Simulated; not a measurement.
# BeNaH (singlet): correlated methods under varied settings at distance Be1–H3 = 2.159 Å

What do other methods and options give for BeNaH (singlet) at this geometry, and how long do they take?

Method: the settings change from run to run; program: unnamed code, Gaussian basis.

34 further runs of the same task are left out: 22 for a known fault of the program, 10 that didn't finish, 2 set aside as unsound or not needed. Runs told in other sessions of the task aren't counted.

## (1) The geometry

The geometry derives from a PBE0/def2-TZVP stationary point (not a proven minimum). One bond is set to the value named and the two fragments are kept rigid.

3 atoms, charge 0, spin multiplicity 1.

Atoms are counted from 1 here; the program's logs count them from 0.

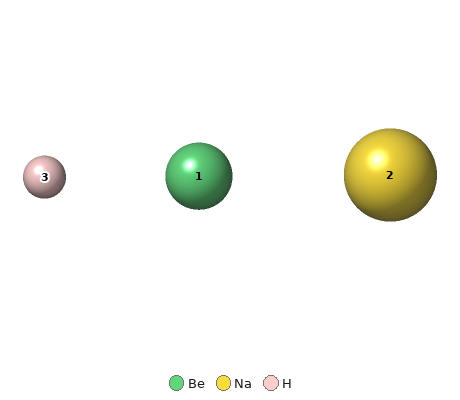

The structure; beryllium green, sodium yellow, hydrogen pink; atoms are numbered from 1 in the order of the file.

## (2) MP2 on UHF/6-31G

in.yaml reads:

```yaml
crystal:
  periodic: [false, false, false]
  atoms:
    - {symbol: Be, position_ang: [0.000000, 0.000000, 0.172800]}
    - {symbol: Na, position_ang: [0.000000, 0.000000, -2.504600]}
    - {symbol: H, position_ang: [0.000000, 0.000000, 2.331800]}
basis:
  gaussian: {orbitals: 6-31G, point_charges: [{charge: 1.00, position_ang: [3.144, -0.635, -0.665]}]}
magnetization: {spin_polarized: true, initial_magnetization: 0}
correlation: {method: mp2, electrons: all}
scf: {lower_state_search: off}
```

Run with:

```bash
$ dft run in.yaml --threads 1 --pin off --events-out ev --progress --plain --max-ram 2393MiB
```

Standard output:

```text
Functional definition: HF
  name "HF"
  cite "Fock, Z. Phys. 61, 126 (1930) doi:10.1007/BF01340294"
  parent pbe
  exchange = exact_x
  correlation = 0
these checks for a lower state are left out or cut short: stability, starts, cluster_reference, orbital_swaps, neighbouring_geometries, increment
289 factors; integrals over basis functions are off by at most 2.5e-4 eV
mean field evaluation 1: about -4814.2882 eV, gradient 6.9e0 eV
mean field evaluation 2: about -4814.2928 eV, gradient 6.9e0 eV
mean field evaluation 4: about -4815.4360 eV, gradient 7.9e-1 eV
mean field evaluation 8: about -4815.4570 eV, gradient 7.5e-4 eV
mean field -4815.45699991 eV, -176.9647807126 hartree, gradient 3.3e-6 eV, S^2 0.000000; 0 other end points of the search recorded, 0 dependent functions left out
reference -4815.45699991 eV, -176.9647807126 hartree; 8, 8 occupied and 16, 16 virtual orbitals, 289 factors
second order -1.03894350 eV of doubles, -0.00000000 eV of singles
Total energy: -4816.49594340 eV, -177.0029611819 hartree
Checks for a lower state left out: stability, starts, cluster_reference, orbital_swaps, neighbouring_geometries, increment
```

It took 0.15 s on 1 thread of Intel Xeon at 2.60GHz, shared host.

From the report: ⟨S²⟩ of the determinant 0.000 (pure singlet: 0.00).

## (3) CCSD(T)/def2-SVPD

in.yaml reads:

```yaml
crystal:
  periodic: [false, false, false]
  atoms:
    - {symbol: Be, position_ang: [0.000000, 0.000000, 0.172800]}
    - {symbol: Na, position_ang: [0.000000, 0.000000, -2.504600]}
    - {symbol: H, position_ang: [0.000000, 0.000000, 2.331800]}
basis:
  gaussian: {orbitals: def2-SVPD}
magnetization: {spin_polarized: true, initial_magnetization: 0}
hamiltonian: {xc: {name: PBE0}}
correlation: {method: ccsd_t, electrons: outside_noble_gas}
scf: {lower_state_search: off}
```

Same command.

Standard output, cut to the lines that bear on the results:

```text
Functional definition: PBE0
  name "PBE0"
  cite "Adamo & Barone, J. Chem. Phys. 110, 6158 (1999) doi:10.1063/1.478522"
  cite "Perdew, Burke & Ernzerhof, Phys. Rev. Lett. 77, 3865 (1996) doi:10.1103/PhysRevLett.77.3865"
  parent pbe
[...]
392 factors; integrals over basis functions are off by at most 2.1e-4 eV
[...]
mean field -4825.10390919 eV, -177.3192980898 hartree, gradient 6.4e-6 eV, S^2 0.000000; 0 other end points of the search recorded, 0 dependent functions left out
6 core orbitals not correlated: weight in the atoms' cores, before any rotation towards them, 1.000 or more for the frozen orbitals, at most 0.000 for the correlated occupied ones
reference -4813.19888605 eV, -176.8817965588 hartree; 2, 2 occupied and 30, 30 virtual orbitals, 392 factors
second order -1.33564326 eV of doubles, -0.06591634 eV of singles
cycle   1  -1.75188321 eV  change   -3.5e-1 eV  update   7.5e-2
[...]
cycle  14  -1.99137062 eV  change   -2.0e-6 eV  update   1.3e-6
perturbative correction -0.03589849 eV, -0.0013192453 hartree
Total energy: -4815.22615516 eV, -176.9562973245 hartree
Checks for a lower state left out: stability, starts, cluster_reference, orbital_swaps, neighbouring_geometries, increment
```

It took 0.9 s on 1 thread of Intel Xeon at 2.60GHz, shared host.

From the report: ⟨S²⟩ of the determinant 0.000 (pure singlet: 0.00); correlation -2.0273 eV; T1 0.022; largest double amplitude 0.06. The orbitals are Kohn-Sham ones, so correlation energy and T1 don't compare with those on Hartree-Fock orbitals.

## (4) CCSD(T) on UHF/cc-pVDZ

in.yaml reads:

```yaml
crystal:
  periodic: [false, false, false]
  atoms:
    - {symbol: Be, position_ang: [0.000000, 0.000000, 0.172800]}
    - {symbol: Na, position_ang: [0.000000, 0.000000, -2.504600]}
    - {symbol: H, position_ang: [0.000000, 0.000000, 2.331800]}
basis:
  gaussian: {orbitals: cc-pVDZ}
magnetization: {spin_polarized: true, initial_magnetization: 0}
correlation: {method: ccsd_t, electrons: all}
accuracy: high
scf: {omitted_lower_state_checks: [cluster_reference]}
```

Same command.

Standard output, cut to the lines that bear on the results:

```text
Functional definition: HF
  name "HF"
  cite "Fock, Z. Phys. 61, 126 (1930) doi:10.1007/BF01340294"
  parent pbe
[...]
722 factors; integrals over basis functions are off by at most 3.4e-9 eV
[...]
mean field -4815.32589365 eV, -176.9599626464 hartree, gradient 6.5e-8 eV, S^2 0.000000; 12 other end points of the search recorded, 0 dependent functions left out
reference -4815.32589365 eV, -176.9599626464 hartree; 8, 8 occupied and 29, 29 virtual orbitals, 722 factors
second order -1.44284835 eV of doubles, -0.00000000 eV of singles
cycle   1  -1.80421337 eV  change   -3.6e-1 eV  update   7.7e-2
[...]
cycle  27  -2.07826541 eV  change  -9.2e-10 eV  update  8.0e-10
perturbative correction -0.04857751 eV, -0.0017851904 hartree
Total energy: -4817.45273656 eV, -177.0381226819 hartree
Checks for a lower state left out: cluster_reference
```

It took 2.6 s on 1 thread of Intel Xeon at 2.60GHz, shared host.

From the report: ⟨S²⟩ of the determinant 0.000 (pure singlet: 0.00); correlation -2.1268 eV; T1 0.013; largest double amplitude 0.06.

## (5) NEVPT2(2,8)/6-31G

in.yaml reads:

```yaml
crystal:
  periodic: [false, false, false]
  atoms:
    - {symbol: Be, position_ang: [0.000000, 0.000000, 0.172800]}
    - {symbol: Na, position_ang: [0.000000, 0.000000, -2.504600]}
    - {symbol: H, position_ang: [0.000000, 0.000000, 2.331800]}
basis:
  gaussian: {orbitals: 6-31G}
correlation: {method: sc_nevpt2, electrons: outside_noble_gas, active_space: {window: {electrons: 2, orbitals: 8}}}
output: {forces: true}
```

The command is unchanged.

Standard output, cut to the lines that bear on the results:

```text
Functional definition: HF
  name "HF"
  cite "Fock, Z. Phys. 61, 126 (1930) doi:10.1007/BF01340294"
  parent pbe
[...]
289 factors; integrals over basis functions are off by at most 2.5e-4 eV
[...]
mean field -4814.79388997 eV, -176.9404118718 hartree, gradient 2.4e-6 eV, S^2 0.000000; 0 other end points of the search recorded, 0 dependent functions left out; unrestricted orbitals would lower it
reference -4814.79388997 eV, -176.9404118718 hartree; 8, 8 occupied and 16, 16 virtual orbitals, 289 factors
state -4815.53039719 eV, -176.9674780129 hartree
state -4815.53039719 eV, -176.9674780129 hartree; corrected -4816.00039236 eV, -176.9847500169 hartree
state -4815.45496816 eV, -176.9647060474 hartree
state -4815.45496816 eV, -176.9647060474 hartree; corrected -4815.97123907 eV, -176.9836786533 hartree
state -4815.53039719 eV, -176.9674780129 hartree; corrected -4816.00039236 eV, -176.9847500169 hartree
[...]
WARN: 2 active orbitals are nearly empty or full. The corrections depend on them more than the energy does, and are more stable in an active space without them
[...]
Total energy: -4816.00039236 eV, -176.9847500169 hartree
Atom 0 at     0.000000     0.000000     0.172800 Å, force    -0.000000    -0.000000     2.271074 eV/Å
Atom 1 at     0.000000     0.000000    -2.504600 Å, force     0.000000    -0.000000    -0.140669 eV/Å
Atom 2 at     0.000000     0.000000     2.331800 Å, force     0.000000     0.000000    -2.130405 eV/Å
Dipole moment:    -0.000000     0.000000    -1.574577 e Å
```

Run time: 4 s. Hardware: 1 thread of Intel Xeon at 2.60GHz, shared host.

From the report: 34 determinants; active occupations 1.92, 0.08, 0.00, 0.00, 0.00, 0.00, 0.00, 0.00. The report marks this result as in doubt.

## (6) MRCISD+Q(relaxed)(2,8)/def2-SVPD

in.yaml reads:

```yaml
crystal:
  periodic: [false, false, false]
  atoms:
    - {symbol: Be, position_ang: [0.000000, 0.000000, 0.172800]}
    - {symbol: Na, position_ang: [0.000000, 0.000000, -2.504600]}
    - {symbol: H, position_ang: [0.000000, 0.000000, 2.331800]}
basis:
  gaussian: {orbitals: def2-SVPD}
correlation: {method: fic_mrcisd_q_relaxed, electrons: outside_noble_gas, active_space: {window: {electrons: 2, orbitals: 8}}}
```

Launched as before.

Standard output, cut to the lines that bear on the results:

```text
Functional definition: HF
  name "HF"
  cite "Fock, Z. Phys. 61, 126 (1930) doi:10.1007/BF01340294"
  parent pbe
[...]
392 factors; integrals over basis functions are off by at most 2.1e-4 eV
[...]
mean field -4813.32726448 eV, -176.8865143792 hartree, gradient 1.6e-6 eV, S^2 0.000000; 0 other end points of the search recorded, 0 dependent functions left out
reference -4813.32726448 eV, -176.8865143792 hartree; 8, 8 occupied and 30, 30 virtual orbitals, 392 factors
state -4814.07741130 eV, -176.9140817662 hartree
contracted CI cycle   1: correlation -0.00000000 eV, -0.0000000000 hartree, residual 6.26e0 eV
contracted CI cycle   2: correlation -1.04539944 eV, -0.0384177207 hartree, residual 1.77e0 eV
contracted CI cycle   3: correlation -1.14275381 eV, -0.0419954279 hartree, residual 5.89e-1 eV
contracted CI cycle   4: correlation -1.15781680 eV, -0.0425489825 hartree, residual 3.21e-1 eV
contracted CI cycle   5: correlation -1.16224533 eV, -0.0427117279 hartree, residual 1.51e-1 eV
contracted CI cycle   6: correlation -1.16344597 eV, -0.0427558507 hartree, residual 8.37e-2 eV
contracted CI cycle   7: correlation -1.16376483 eV, -0.0427675687 hartree, residual 3.95e-2 eV
contracted CI cycle   8: correlation -1.16384423 eV, -0.0427704866 hartree, residual 2.17e-2 eV
contracted CI cycle   9: correlation -1.16386626 eV, -0.0427712963 hartree, residual 1.06e-2 eV
contracted CI cycle  10: correlation -1.16387118 eV, -0.0427714770 hartree, residual 4.87e-3 eV
contracted CI cycle  11: correlation -1.16387210 eV, -0.0427715108 hartree, residual 1.74e-3 eV
contracted CI cycle  12: correlation -1.16387221 eV, -0.0427715147 hartree, residual 6.14e-4 eV
contracted CI cycle  13: correlation -1.16387222 eV, -0.0427715152 hartree, residual 2.19e-4 eV
state -4814.07741130 eV, -176.9140817662 hartree; corrected -4815.31345238 eV, -176.9595054384 hartree
WARN: 2 active orbitals are nearly empty or full. The corrections depend on them more than the energy does, and are more stable in an active space without them
Total energy: -4815.31345238 eV, -176.9595054384 hartree
```

Wall time 3.8 s (1 thread of Intel Xeon at 2.60GHz, shared host).

From the report: 24 determinants; active occupations 1.88, 0.04, 0.04, 0.03, 0.00, 0.00, 0.00, 0.00. The report marks this result as in doubt.

## (7) CCSD(T) on RHF/cc-pVTZ

in.yaml reads:

```yaml
crystal:
  periodic: [false, false, false]
  atoms:
    - {symbol: Be, position_ang: [0.000000, 0.000000, 0.172800]}
    - {symbol: Na, position_ang: [0.000000, 0.000000, -2.504600]}
    - {symbol: H, position_ang: [0.000000, 0.000000, 2.331800]}
basis:
  gaussian: {orbitals: cc-pVTZ}
magnetization: {spin_polarized: false}
correlation: {method: ccsd_t, electrons: outside_noble_gas}
accuracy: high
output: {forces: true}
```

Launched as before.

Standard output, cut to the lines that bear on the results:

```text
Functional definition: HF
  name "HF"
  cite "Fock, Z. Phys. 61, 126 (1930) doi:10.1007/BF01340294"
  parent pbe
[...]
1065 factors; integrals over basis functions are off by at most 3.2e-9 eV
[...]
mean field -4815.53611950 eV, -176.9676883041 hartree, gradient 1.7e-8 eV, S^2 0.000000; 0 other end points of the search recorded, 0 dependent functions left out
6 core orbitals not correlated: weight in the atoms' cores, before any rotation towards them, 1.000 or more for the frozen orbitals, at most 0.000 for the correlated occupied ones
reference -4815.53611950 eV, -176.9676883041 hartree; 2, 2 occupied and 70, 70 virtual orbitals, 1065 factors
second order -1.63853509 eV of doubles, -0.00000000 eV of singles
cycle   1  -1.97875887 eV  change   -3.4e-1 eV  update   7.5e-2
[...]
cycle  29  -2.24381586 eV  change  -1.5e-10 eV  update  3.8e-10
perturbative correction -0.05306642 eV, -0.0019501551 hartree
[...]
Total energy: -4817.83300179 eV, -177.0520971712 hartree
Atom 0 at     0.000000     0.000000     0.172800 Å, force     0.000000    -0.000000     2.279115 eV/Å
Atom 1 at     0.000000     0.000000    -2.504600 Å, force    -0.000000     0.000000    -0.042096 eV/Å
Atom 2 at     0.000000     0.000000     2.331800 Å, force    -0.000000    -0.000000    -2.237019 eV/Å
Dipole moment:     0.000000    -0.000000    -1.936049 e Å
```

Wall time 8 s (1 thread of Intel Xeon at 2.60GHz, shared host); peak memory 0.39 GiB.

From the report: correlation -2.2969 eV; T1 0.023; largest double amplitude 0.06.

## (8) All runs side by side

Where basis and cores are those of an earlier FCI/cc-pVTZ run (-4817.8521 eV), and the records show the same count of frozen orbitals and kind of state, the miss against it is given; a blank cell means that this couldn't be shown. † marks a result that the program doubts.

```
                                   level         correlated  functions  energy (eV)  from FCI (meV)    time
MP2 on UHF/6-31G (beside a point charge)                all         24   -4816.4959                  0.15 s
    CCSD(T)/def2-SVPD (on PBE0 orbitals)  outside noble gas         38   -4815.2262                   0.9 s
                  CCSD(T) on UHF/cc-pVDZ                all         37   -4817.4527                   2.6 s
                     NEVPT2(2,8)/6-31G †  outside noble gas         24   -4816.0004                     4 s
      MRCISD+Q(relaxed)(2,8)/def2-SVPD †  outside noble gas         38   -4815.3135                   3.8 s
                  CCSD(T) on RHF/cc-pVTZ  outside noble gas         78   -4817.8330            19.1     8 s
```

## (9) Outcome

| quantity | value |
| --- | --- |
| runs | 6 |
| quickest | MP2 on UHF/6-31G (beside a point charge), 0.15 s |
| slowest | CCSD(T) on RHF/cc-pVTZ, 8 s |

What this shows: Total energies in different bases, with other cores or another treatment of relativity can't be set against each other. CCSD(T) on RHF/cc-pVTZ took 53 times as long as MP2 on UHF/6-31G (beside a point charge); the jobs differ in more than the method.
